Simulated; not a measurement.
# BH₃O (singlet): correlated methods under varied settings

Aim: run BH₃O (singlet) at one geometry under a spread of methods, basis sets, frozen cores, active spaces and options, and see what each costs and gives.

Computed with an electronic-structure code, Gaussian basis. Level: the settings change from run to run.

### Step 1. What is computed

The geometry is a PBE0/def2-TZVP stationary point (not a proven minimum).

5 atoms, charge 0, spin multiplicity 1.

Atoms are counted from 1 here; the program's logs count them from 0.

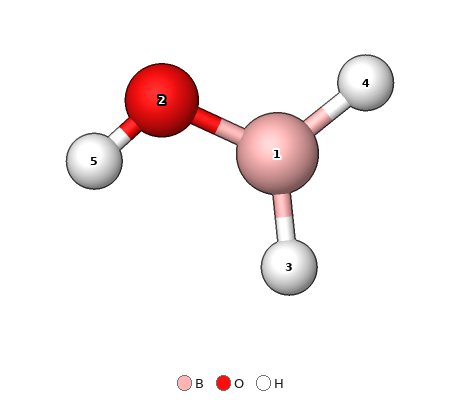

The geometry (boron pink, oxygen red, hydrogen white); atoms are numbered from 1 in the order of the file.

As a file:

```xyz
5

B     0.0000    0.0591    0.7405
O     0.0000   -0.0998   -0.5978
H     0.0000    1.1582    1.2267
H     0.0000   -0.9374    1.4021
H     0.0000    0.7297   -1.0823
```

### Step 2. MP2 on RHF/cc-pVDZ

File in.yaml:

```yaml
crystal:
  periodic: [false, false, false]
  atoms:
    - {symbol: B, position_ang: [0.000000, 0.059110, 0.740549]}
    - {symbol: O, position_ang: [0.000000, -0.099827, -0.597826]}
    - {symbol: H, position_ang: [0.000000, 1.158248, 1.226704]}
    - {symbol: H, position_ang: [0.000000, -0.937399, 1.402080]}
    - {symbol: H, position_ang: [0.000000, 0.729726, -1.082284]}
basis:
  gaussian: {orbitals: cc-pVDZ, fitting: {mean_field: def2-universal-jkfit}}
magnetization: {spin_polarized: false}
correlation: {method: mp2, electrons: all}
accuracy: high
```

Run with:

```
$ dft run in.yaml --threads 1 --pin off --events-out ev --progress --plain --max-ram 2393MiB
```

What it wrote:

```text
Functional definition: HF
  name "HF"
  cite "Fock, Z. Phys. 61, 126 (1930) doi:10.1007/BF01340294"
  parent pbe
  exchange = exact_x
  correlation = 0
206 factors; integrals over basis functions are off by at most 2.6e-1 eV
mean field evaluation 1: about -2755.7394 eV, gradient 2.8e1 eV
mean field evaluation 2: about -2756.9084 eV, gradient 1.7e1 eV
mean field evaluation 4: about -2757.4088 eV, gradient 2.8e-1 eV
mean field evaluation 8: about -2757.4092 eV, gradient 1.2e-8 eV
mean field -2757.40919696 eV, -101.3329189492 hartree, gradient 1.2e-8 eV, S^2 0.000000; 0 other end points of the search recorded, 0 dependent functions left out
reference -2757.40919696 eV, -101.3329189492 hartree; 8, 8 occupied and 35, 35 virtual orbitals, 206 factors
second order -7.71803677 eV of doubles, -0.00000000 eV of singles
Total energy: -2765.12723373 eV, -101.6165515690 hartree
```

Wall time 0.12 s (1 thread of Arm Neoverse V1, shared host).

### Step 3. BCCD on RHF/def2-mTZVP

Changes to in.yaml since step 2:

```diff
@@ -9,5 +9,5 @@
 basis:
-  gaussian: {orbitals: cc-pVDZ, fitting: {mean_field: def2-universal-jkfit}}
+  gaussian: {orbitals: def2-mTZVP}
 magnetization: {spin_polarized: false}
-correlation: {method: mp2, electrons: all}
-accuracy: high
+correlation: {method: bccd, electrons: all}
+scf: {lower_state_search: off}
```

Launched as before.

What it wrote (excerpt; [...] marks lines left out):

```text
Functional definition: HF
  name "HF"
  cite "Fock, Z. Phys. 61, 126 (1930) doi:10.1007/BF01340294"
  parent pbe
[...]
496 factors; integrals over basis functions are off by at most 1.0e-3 eV
[...]
mean field -2758.19806881 eV, -101.3619094549 hartree, gradient 2.2e-6 eV, S^2 0.000000; 0 other end points of the search recorded, 0 dependent functions left out
reference -2758.19806881 eV, -101.3619094549 hartree; 8, 8 occupied and 44, 44 virtual orbitals, 496 factors
second order -8.46966682 eV of doubles, -0.00000000 eV of singles
cycle   1  -8.66365252 eV  change   -1.9e-1 eV  update   7.1e-2
[...]
cycle   9  -8.92736126 eV  change   -4.7e-6 eV  update   6.9e-6
Total energy: -2767.12543007 eV, -101.6899839301 hartree
Checks for a lower state left out: stability, starts, cluster_reference, orbital_swaps, neighbouring_geometries, increment
```

Wall time 0.78 s (1 thread of Arm Neoverse V1, shared host).

From the report: correlation -8.9274 eV; largest double amplitude 0.03.

### Step 4. BCCD on RHF/6-31++G**

Changes to in.yaml since step 3:

```diff
@@ -9,5 +9,4 @@
 basis:
-  gaussian: {orbitals: def2-mTZVP}
+  gaussian: {orbitals: "6-31++G**", point_charges: [{charge: 1.00, position_ang: [4.475, 0.962, -0.861]}]}
 magnetization: {spin_polarized: false}
-correlation: {method: bccd, electrons: all}
-scf: {lower_state_search: off}
+correlation: {method: bccd, electrons: valence}
```

Launched as before.

What it wrote (excerpt; [...] marks lines left out):

```text
Functional definition: HF
  name "HF"
  cite "Fock, Z. Phys. 61, 126 (1930) doi:10.1007/BF01340294"
  parent pbe
[...]
500 factors; integrals over basis functions are off by at most 1.2e-3 eV
[...]
mean field -2757.41304896 eV, -101.3330605077 hartree, gradient 3.1e-6 eV, S^2 0.000000; 0 other end points of the search recorded, 0 dependent functions left out
2 core orbitals not correlated: weight in the atoms' cores, before any rotation towards them, 1.000 or more for the frozen orbitals, at most 0.000 for the correlated occupied ones
reference -2757.41304896 eV, -101.3330605077 hartree; 6, 6 occupied and 48, 48 virtual orbitals, 500 factors
second order -7.56647378 eV of doubles, -0.00000000 eV of singles
cycle   1  -7.81398449 eV  change   -2.5e-1 eV  update   7.1e-2
[...]
cycle   9  -8.06203926 eV  change   -3.4e-6 eV  update   9.6e-6
Total energy: -2765.47508823 eV, -101.6293349861 hartree
```

Run time: 0.81 s. Hardware: 1 thread of Arm Neoverse V1, shared host.

From the report: correlation -8.0620 eV; largest double amplitude 0.03.

### Step 5. CASSCF(2,6)/6-31G

Changes to in.yaml since step 4:

```diff
@@ -9,4 +9,5 @@
 basis:
-  gaussian: {orbitals: "6-31++G**", point_charges: [{charge: 1.00, position_ang: [4.475, 0.962, -0.861]}]}
-magnetization: {spin_polarized: false}
-correlation: {method: bccd, electrons: valence}
+  gaussian: {orbitals: 6-31G}
+hamiltonian: {pseudopotentials: {relativity: none}}
+correlation: {active_space: {window: {electrons: 2, orbitals: 6}}}
+output: {forces: true}
```

The command is unchanged.

What it wrote (excerpt; [...] marks lines left out):

```text
Functional definition: HF
  name "HF"
  cite "Fock, Z. Phys. 61, 126 (1930) doi:10.1007/BF01340294"
  parent pbe
[...]
297 factors; integrals over basis functions are off by at most 2.7e-4 eV
[...]
mean field -2755.84890619 eV, -101.2755793210 hartree, gradient 2.2e-6 eV, S^2 0.000000; 0 other end points of the search recorded, 0 dependent functions left out
reference -2755.84890619 eV, -101.2755793210 hartree; 8, 8 occupied and 16, 16 virtual orbitals, 297 factors
state -2756.49914462 eV, -101.2994751425 hartree
[...]
Total energy: -2756.49914462 eV, -101.2994751425 hartree
Atom 0 at     0.000000     0.059110     0.740549 Å, force    -0.000000    -0.384094     1.511598 eV/Å
Atom 1 at     0.000000    -0.099827    -0.597826 Å, force     0.000000     0.124235    -0.517176 eV/Å
Atom 2 at     0.000000     1.158248     1.226704 Å, force    -0.000000    -0.290549    -0.103726 eV/Å
Atom 3 at     0.000000    -0.937399     1.402080 Å, force     0.000000     0.367342    -0.138507 eV/Å
Atom 4 at     0.000000     0.729726    -1.082284 Å, force     0.000000     0.183067    -0.752189 eV/Å
Dipole moment:    -0.000000     0.391555    -0.033822 e Å
```

Run time: 1.4 s. Hardware: 1 thread of Arm Neoverse V1, shared host.

From the report: 36 determinants; active occupations 1.98, 0.02, 0.00, 0.00, 0.00, 0.00.

### Step 6. BCCD on RHF/cc-pVDZ

Changes to in.yaml since step 5:

```diff
@@ -9,5 +9,5 @@
 basis:
-  gaussian: {orbitals: 6-31G}
-hamiltonian: {pseudopotentials: {relativity: none}}
-correlation: {active_space: {window: {electrons: 2, orbitals: 6}}}
-output: {forces: true}
+  gaussian: {orbitals: cc-pVDZ, point_charges: [{charge: -1.00, position_ang: [4.132, -0.656, 0.255]}]}
+magnetization: {spin_polarized: false}
+correlation: {method: bccd, electrons: valence}
+accuracy: high
```

Launched as before.

What it wrote (excerpt; [...] marks lines left out):

```text
Functional definition: HF
  name "HF"
  cite "Fock, Z. Phys. 61, 126 (1930) doi:10.1007/BF01340294"
  parent pbe
[...]
934 factors; integrals over basis functions are off by at most 2.9e-9 eV
[...]
mean field -2757.43927901 eV, -101.3340244442 hartree, gradient 2.3e-8 eV, S^2 0.000000; 0 other end points of the search recorded, 0 dependent functions left out
2 core orbitals not correlated: weight in the atoms' cores, before any rotation towards them, 1.000 or more for the frozen orbitals, at most 0.000 for the correlated occupied ones
reference -2757.43927901 eV, -101.3340244442 hartree; 6, 6 occupied and 35, 35 virtual orbitals, 934 factors
second order -7.60112123 eV of doubles, -0.00000000 eV of singles
cycle   1  -7.91726292 eV  change   -3.2e-1 eV  update   7.0e-2
[...]
cycle  21  -8.17235395 eV  change  -2.7e-10 eV  update  8.7e-10
Total energy: -2765.61163296 eV, -101.6343529123 hartree
```

Run time: 1.4 s. Hardware: 1 thread of Arm Neoverse V1, shared host.

From the report: correlation -8.1724 eV; largest double amplitude 0.05.

### Step 7. CISD/STO-3G

Changes to in.yaml since step 6:

```diff
@@ -9,5 +9,3 @@
 basis:
-  gaussian: {orbitals: cc-pVDZ, point_charges: [{charge: -1.00, position_ang: [4.132, -0.656, 0.255]}]}
-magnetization: {spin_polarized: false}
-correlation: {method: bccd, electrons: valence}
-accuracy: high
+  gaussian: {orbitals: STO-3G}
+correlation: {active_space: {ras: {orbitals: [6, 0, 5], electrons: 12, max_holes: 2, max_particles: 2}, fixed_orbitals: true}}
```

The command is unchanged.

What it wrote:

```text
Functional definition: HF
  name "HF"
  cite "Fock, Z. Phys. 61, 126 (1930) doi:10.1007/BF01340294"
  parent pbe
  exchange = exact_x
  correlation = 0
175 factors; integrals over basis functions are off by at most 6.6e-5 eV
mean field evaluation 1: about -2719.4520 eV, gradient 1.8e1 eV
mean field evaluation 2: about -2719.4918 eV, gradient 1.8e1 eV
mean field evaluation 4: about -2720.6862 eV, gradient 1.3e0 eV
mean field evaluation 8: about -2720.6925 eV, gradient 1.8e-6 eV
mean field -2720.69249612 eV, -99.9836050806 hartree, gradient 2.4e-6 eV, S^2 0.000000; 0 other end points of the search recorded, 0 dependent functions left out
reference -2720.69249612 eV, -99.9836050806 hartree; 8, 8 occupied and 5, 5 virtual orbitals, 175 factors
state -2723.49533706 eV, -100.0866075855 hartree
Total energy: -2723.49533706 eV, -100.0866075855 hartree
```

Run time: 0.12 s. Hardware: 1 thread of Arm Neoverse V1, shared host.

From the report: 725 determinants.

### Step 8. MP2 on RHF/cc-pVDZ

Changes to in.yaml since step 7:

```diff
@@ -9,3 +9,5 @@
 basis:
-  gaussian: {orbitals: STO-3G}
-correlation: {active_space: {ras: {orbitals: [6, 0, 5], electrons: 12, max_holes: 2, max_particles: 2}, fixed_orbitals: true}}
+  gaussian: {orbitals: cc-pVDZ}
+magnetization: {spin_polarized: false}
+correlation: {method: mp2, electrons: all}
+output: {forces: true}
```

Same command.

What it wrote (excerpt; [...] marks lines left out):

```text
Functional definition: HF
  name "HF"
  cite "Fock, Z. Phys. 61, 126 (1930) doi:10.1007/BF01340294"
  parent pbe
[...]
388 factors; integrals over basis functions are off by at most 1.4e-3 eV
[...]
mean field -2757.40986065 eV, -101.3329433394 hartree, gradient 1.7e-6 eV, S^2 0.000000; 0 other end points of the search recorded, 0 dependent functions left out
reference -2757.40986065 eV, -101.3329433394 hartree; 8, 8 occupied and 35, 35 virtual orbitals, 388 factors
second order -7.72244767 eV of doubles, -0.00000000 eV of singles
[...]
Total energy: -2765.13230832 eV, -101.6167380569 hartree
Atom 0 at     0.000000     0.059110     0.740549 Å, force    -0.000000     0.239646     0.257386 eV/Å
Atom 1 at     0.000000    -0.099827    -0.597826 Å, force     0.000000    -0.500577    -0.452572 eV/Å
Atom 2 at     0.000000     1.158248     1.226704 Å, force     0.000000     0.172476     0.131976 eV/Å
Atom 3 at     0.000000    -0.937399     1.402080 Å, force     0.000000    -0.181653     0.070840 eV/Å
Atom 4 at     0.000000     0.729726    -1.082284 Å, force    -0.000000     0.270107    -0.007631 eV/Å
Dipole moment:     0.000000     0.292813    -0.191905 e Å
```

It took 0.33 s on 1 thread of Arm Neoverse V1, shared host.

### Step 9. HF/cc-pVDZ

Changes to in.yaml since step 8:

```diff
@@ -11,3 +11,3 @@
 magnetization: {spin_polarized: false}
-correlation: {method: mp2, electrons: all}
-output: {forces: true}
+hamiltonian: {xc: hf}
+output: {orbitals: {seedname: orbitals}}
```

The command is unchanged.

What it wrote:

```text
Functional definition: HF
  name "HF"
  cite "Fock, Z. Phys. 61, 126 (1930) doi:10.1007/BF01340294"
  parent pbe
  exchange = exact_x
  correlation = 0
388 factors; integrals over basis functions are off by at most 1.4e-3 eV
mean field evaluation 1: about -2755.7390 eV, gradient 2.8e1 eV
mean field evaluation 2: about -2755.7399 eV, gradient 2.8e1 eV
mean field evaluation 4: about -2757.3936 eV, gradient 2.2e0 eV
mean field evaluation 8: about -2757.4099 eV, gradient 2.9e-4 eV
mean field -2757.40986065 eV, -101.3329433394 hartree, gradient 8.1e-6 eV, S^2 0.000000; 0 other end points of the search recorded, 0 dependent functions left out
reference -2757.40986065 eV, -101.3329433394 hartree; 8, 8 occupied and 35, 35 virtual orbitals, 388 factors
Total energy: -2757.40986065 eV, -101.3329433394 hartree
```

Wall time 0.15 s (1 thread of Arm Neoverse V1, shared host).

### Step 10. CCSD(T) on UHF/cc-pVDZ

Changes to in.yaml since step 9:

```diff
@@ -10,4 +10,4 @@
   gaussian: {orbitals: cc-pVDZ}
-magnetization: {spin_polarized: false}
-hamiltonian: {xc: hf}
-output: {orbitals: {seedname: orbitals}}
+magnetization: {spin_polarized: true, initial_magnetization: 0}
+correlation: {method: ccsd_t, electrons: outside_noble_gas}
+accuracy: high
```

Same command.

What it wrote (excerpt; [...] marks lines left out):

```text
Functional definition: HF
  name "HF"
  cite "Fock, Z. Phys. 61, 126 (1930) doi:10.1007/BF01340294"
  parent pbe
[...]
933 factors; integrals over basis functions are off by at most 2.9e-9 eV
[...]
mean field -2757.40989321 eV, -101.3329445359 hartree, gradient 2.5e-8 eV, S^2 0.000000; 0 other end points of the search recorded, 0 dependent functions left out
2 core orbitals not correlated: weight in the atoms' cores, before any rotation towards them, 1.000 or more for the frozen orbitals, at most 0.000 for the correlated occupied ones
reference -2757.40989321 eV, -101.3329445359 hartree; 6, 6 occupied and 35, 35 virtual orbitals, 933 factors
second order -7.60529692 eV of doubles, -0.00000000 eV of singles
cycle   1  -7.91407393 eV  change   -3.1e-1 eV  update   7.0e-2
[...]
cycle  19  -8.19210378 eV  change   7.2e-10 eV  update  3.8e-10
perturbative correction -0.17804542 eV, -0.0065430484 hartree
Total energy: -2765.78004241 eV, -101.6405418454 hartree
```

Wall time 2.4 s (1 thread of Arm Neoverse V1, shared host).

From the report: ⟨S²⟩ of the determinant 0.000 (pure singlet: 0.00); correlation -8.3701 eV; T1 0.016; largest double amplitude 0.05.

### Step 11. The runs in one table

Where basis and cores are those of an earlier RCCSDT(Q)/cc-pVDZ run (-2765.8103 eV), and the state is the same kind, the miss against it is given.

```csv
level,correlated,functions,energy (eV),from RCCSDT(Q) (meV),time
MP2 on RHF/cc-pVDZ,all,43,-2765.1272,,0.12 s
BCCD on RHF/def2-mTZVP,all,52,-2767.1254,,0.78 s
BCCD on RHF/6-31++G** (beside a point charge),valence,56,-2765.4751,,0.81 s
"CASSCF(2,6)/6-31G",,24,-2756.4991,,1.4 s
BCCD on RHF/cc-pVDZ (beside a point charge),valence,43,-2765.6116,,1.4 s
CISD/STO-3G,outside noble gas,13,-2723.4953,,0.12 s
MP2 on RHF/cc-pVDZ,all,43,-2765.1323,,0.33 s
HF/cc-pVDZ,,43,-2757.4099,8400.5,0.15 s
CCSD(T) on UHF/cc-pVDZ,outside noble gas,43,-2765.7800,30.3,2.4 s
```

### Step 12. What came out

| quantity | value |
| --- | --- |
| runs | 9 |
| quickest | MP2 on RHF/cc-pVDZ, 0.12 s |
| slowest | CCSD(T) on UHF/cc-pVDZ, 2.4 s |

Total energies in different bases, with other cores or another treatment of relativity can't be set against each other. CCSD(T) on UHF/cc-pVDZ took 20 times as long as MP2 on RHF/cc-pVDZ; the jobs differ in more than the method. Hartree-Fock, CASSCF and CASCI lack dynamic correlation by design, so their misses are mostly that.
